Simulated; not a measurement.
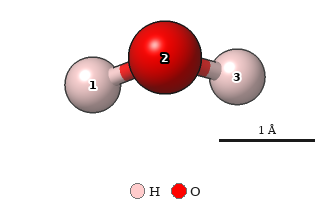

Fig. 1: The structure (ball-and-stick view, seen at an oblique angle; atoms are numbered from 1 in the order of the input). Bond lengths as drawn: H–O 0.96 Å.

**Single-point calculation, with input and output: H2O**

H2O, computed with RKS r2SCAN0-D4/def2-TZVPP.

The geometry comes from this level: PBE0-D4/def2-TZVP.

**Input file**
```yaml
crystal:
  periodic: [false, false, false]
  atoms:
    - {symbol: H, position_ang: [0.640871, 1.071687, -1.164183]}
    - {symbol: O, position_ang: [0.392201, 1.929361, -0.812967]}
    - {symbol: H, position_ang: [1.214336, 2.419929, -0.747930]}
basis:
  gaussian: {orbitals: def2-TZVPP}
hamiltonian: {xc: {name: r2SCAN0}, dispersion: d4}
```

Run as:
```bash
dft run in.yaml --threads 4 --pin off --events-out ev --progress --plain --max-ram 9574MiB
```

**What the program printed**
```
Functional definition: r2SCAN0
  name "r2SCAN0"
  cite "Bursch, Neugebauer, Ehlert & Grimme, J. Chem. Phys. 156, 134105 (2022) doi:10.1063/5.0086040"
  cite "Furness, Kaplan, Ning, Perdew & Sun, J. Phys. Chem. Lett. 11, 8208 (2020) doi:10.1021/acs.jpclett.0c02405"
  cite "Furness, Kaplan, Ning, Perdew & Sun, J. Phys. Chem. Lett. 11, 9248 (2020) doi:10.1021/acs.jpclett.0c03077"
  parent r2scan
  parameter a = 0.25
  parameter k0 = 0.174
  parameter k1 = 0.065
  parameter a1 = 4.9479
  exchange = (1 - a)*r2scan_x(k0 = k0, k1 = k1, a1 = a1) + a*exact_x
  correlation = r2scan_c
269 factors; their error is unknown
mean field evaluation 1: about -2075.7077 eV, gradient 4.8e1 eV
mean field evaluation 2: about -2072.7926 eV, gradient 6.3e1 eV
mean field evaluation 4: about -2079.2682 eV, gradient 2.3e-1 eV
mean field evaluation 8: about -2079.2747 eV, gradient 1.9e-3 eV
mean field -2079.27470635 eV, -76.4119360753 hartree, gradient 2.0e-5 eV, S^2 0.000000; 0 other end points of the search recorded, 0 dependent functions left out
reference -2079.27471045 eV, -76.4119362260 hartree; 5, 5 occupied and 54, 54 virtual orbitals, 269 factors
Total energy: -2079.27611460 eV, -76.4119878277 hartree
```

**Results in brief**

```tsv
quantity	value
outcome	converged
total energy	−2079.2761 eV
mean-field energy	−2079.2747 eV
dispersion energy	−0.0014 eV
SCF solution under orbital rotations	stable
hardware	4 threads of AMD EPYC, 31 GiB of memory available, shared host
peak memory	0.48 GiB
```

Time and hardware: the r2SCAN0-D4/def2-TZVPP run behind this (3 atoms in its input) took 0.15 s of wall time on 4 threads of AMD EPYC 9R45. The machine was shared with other jobs. The program was a development build.
